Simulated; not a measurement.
**Cs₂ZrF₆: densities and their changes**

Space group P-3m1; not relaxed (largest force 0.6 eV/Å).

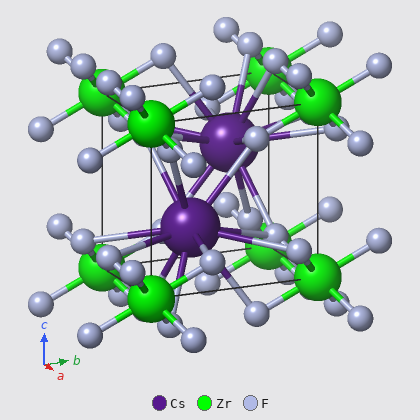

The conventional cell.

```
Cs Zr F
1.0
     6.41000    0.00000    0.00000
    -3.20500    5.55122    0.00000
     0.00000    0.00000    5.01000
Cs Zr F
2 1 6
Direct
  0.33333 0.66667 0.69200
  0.66667 0.33333 0.30800
  0.00000 0.00000 0.00000
  0.16000 0.84000 0.19800
  0.16000 0.32000 0.19800
  0.68000 0.84000 0.19800
  0.84000 0.16000 0.80200
  0.32000 0.16000 0.80200
  0.84000 0.68000 0.80200
```

The calculation used DFT PBE, scalar-relativistic, plane waves, PAW.

Core electrons are frozen (PAW), so the maps are meaningful between the atoms, not at the nuclei.

### 1. Bonding charge

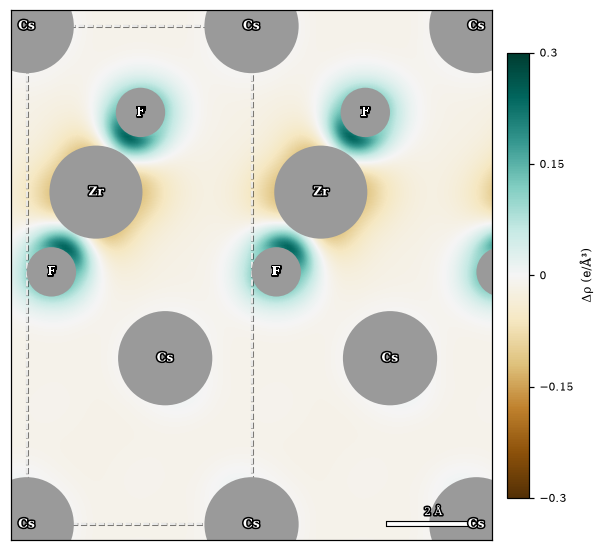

*Deformation density (self-consistent density less superposed neutral spherical atoms): a map on the (110) plane of the conventional cell, with grey discs over the atomic cores. Cores are masked to 1.0 Å (Cs), 1.0 Å (Zr) and 0.6 Å (F).*

Where does charge go when the atoms form this crystal?

Answer. F–Zr (2.03 Å): Δρ is +0.05 e/Å³ at the midpoint (inside or at the edge of a masked core, so read it with care). Cs–F (3.14 Å): Δρ is −0.008 e/Å³ at the midpoint, so little or no bond charge builds up halfway. Over the whole cell, outside the masked cores, the largest gain, 0.22 e/Å³, lies 0.7 Å from a fluorine nucleus, and the largest loss lies at the edge of the masked core of Zr. In all about 0.22 e an atom is rearranged against the free atoms. Bader charges: Cs +0.93, Zr +2.76 and F −0.77 e.

### 2. States by energy

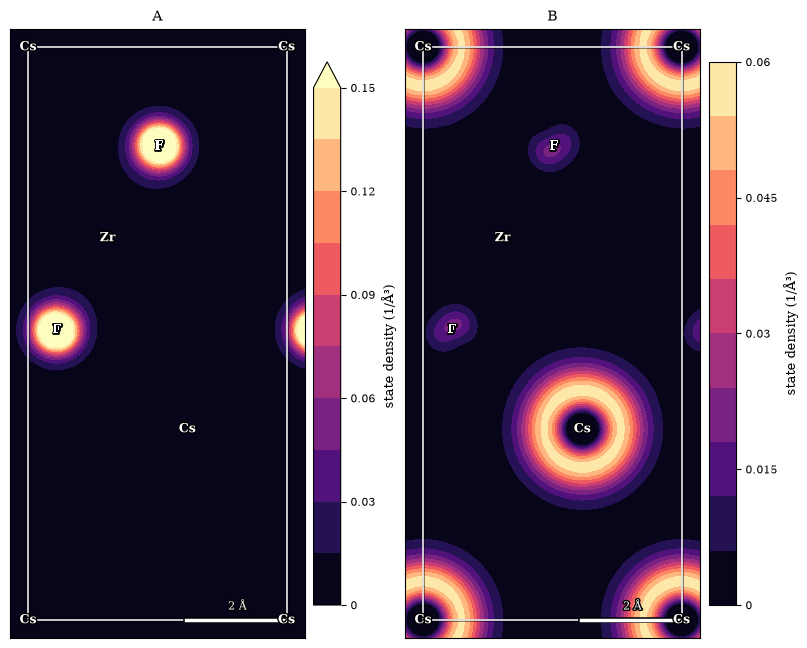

Cs₂ZrF₆: densities of the states in two energy windows, on the (110) plane of the conventional cell.

Match the panels to the energy ranges (zero at the valence-band maximum): −4.3 to −3.5 eV and −2.3 to 0.0 eV.

Answer. Panel A: −2.3 to 0.0 eV, the whole upper valence band, mainly F 2p (90 %).
Panel B: −4.3 to −3.5 eV, a separate group of bands, mainly Cs 5p (90 %) and F 2p (10 %).
The characters are Löwdin shares on a minimal set of atomic orbitals.

### 3. Taking out a sublattice

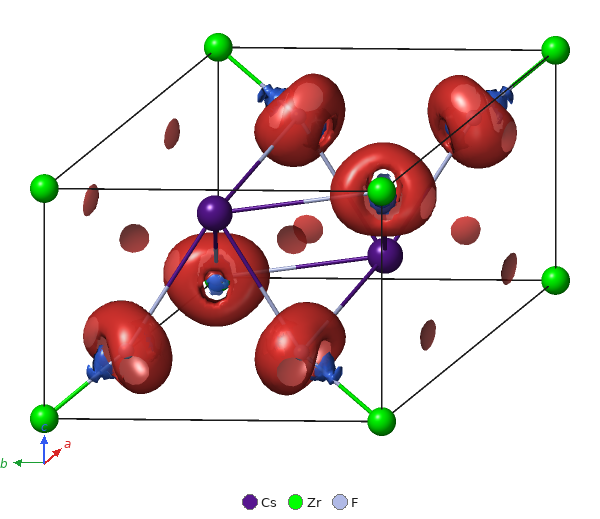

*Density of the crystal less the densities of its Cs sublattice and of the rest (Zr and F), each computed alone with the atoms in place (the rest with spin, the Cs sublattice without): red surfaces at +0.02 and blue ones at −0.02 e/Å³, in the conventional cell seen at an oblique angle (the regions close to the nuclei are left out). Cores are masked to 1.0 Å (Cs), 1.0 Å (Zr) and 0.6 Å (F).*

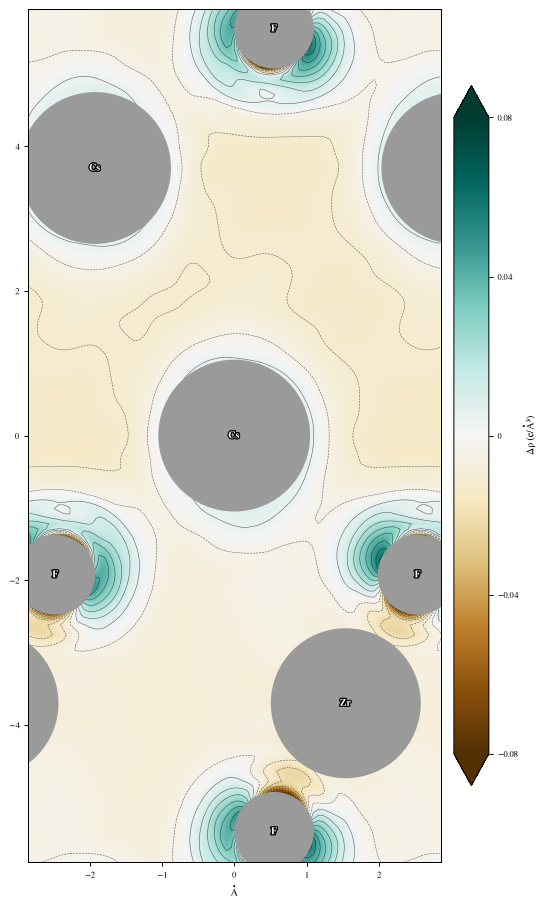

The same field as a map on the (110) plane of the conventional cell, with grey discs over the atomic cores.

What does the difference density show?

Answer. Over the whole cell, outside the masked cores, the largest gain lies at the edge of the masked core of F, and the largest loss lies at the edge of the masked core of F.
About 0.5 e is rearranged for each Cs atom.
By Bader's partition Cs carries +0.93 e, so it gives electrons to the rest.

What is E(crystal) − E(Cs sublattice) − E(rest) for each Cs atom?

Answer. E(crystal) − E(Cs sublattice) − E(rest) is −7.7 eV for each Cs atom (negative: bound). The references are the frozen sublattices, not the elements, so this isn't a formation energy. A moment in a sublattice run without spin would make it less negative.

### 4. Doping

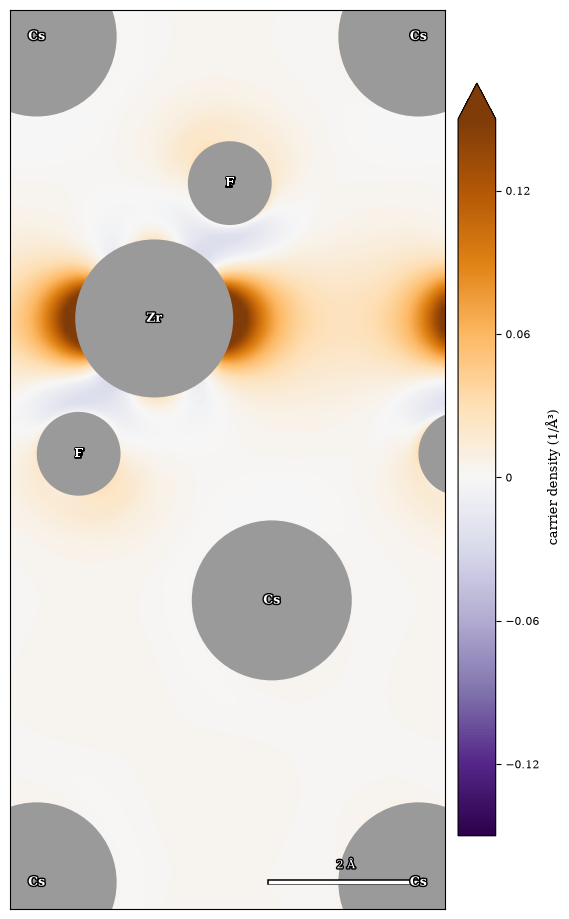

Where the extra electron sits when 1 electron is added to the 9-atom cell of the calculation (uniform compensating background, atoms fixed); the change of density for each carrier, counted positive where the carrier is: a map on the (110) plane of the conventional cell, with grey discs over the atomic cores. Cores are masked to 1.0 Å (Cs), 1.0 Å (Zr) and 0.6 Å (F).

Where does the doped charge go?

Answer. Summed over atomic cells sized by the Bader volumes, the added electron divides as F about 60 %, Zr about 25 % and Cs about 15 %; the most favoured element is Zr, which fills less than 10 % of the volume.
Over the whole cell, outside the cores, it is densest at the edge of the masked core of Zr.
Screening moves a further 0.1 e the other way for each carrier.
These are shares of the net change, screening included; the states that take the carrier can be more concentrated.
This is very heavy doping, far beyond the dilute limit.

### 5. Moving an atom

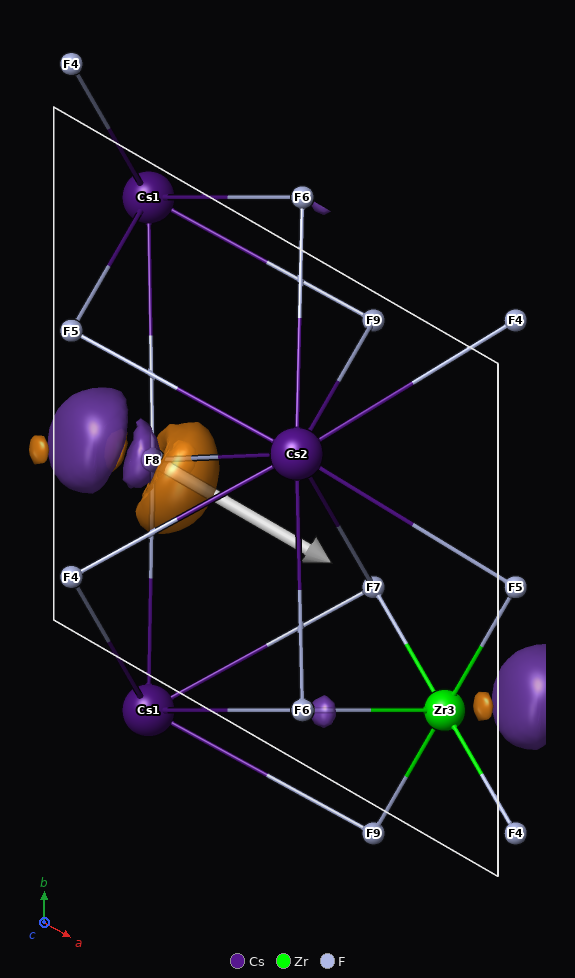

*F8 was moved by 0.15 Å along [1 0 0] in the axes of the cell drawn (arrow, not to scale). Change of the density less the rigid motion of the neutral atom's own density: orange surfaces at +0.02 and purple ones at −0.02 e/Å³, in the cell of the calculation (origin moved) seen along the c axis.*

Not relaxed before the move (largest force 0.6 eV/Å).

Describe the electronic response.

Answer. About 0.12 e is rearranged in the cell. Outside the cores the largest gain lies at the edge of the masked core of F, and the largest loss, 0.08 e/Å³, lies 0.8 Å from a fluorine nucleus and 1.4 Å from a zirconium one.

How much does the computed force on the atom change?

Answer. The force on it changes by 0.94 eV/Å along the move, against it: a stiffness of about 6.3 eV/Å² for this sublattice shift.

### 6. Putting it together

The electron favours Zr (25 % of it on under 10 % of the volume), in line with the bottom of the conduction band, which is mainly Zr 4d. A carrier enters the states at the band edge, and screening then spreads part of it over the cell.

Time and hardware: 6 timed runs behind this (inputs of 2 to 9 atoms) took 8.7 to 77 s of wall time each (median 39 s), on 2 threads of Arm Neoverse V1. Launch command: `dft run input.yaml --threads 2 --pin off --max-ram 4096MiB --backend cpu --events-out ev --progress --plain --runs-dir out`. The hosts were shared with other jobs. The program was a development build.
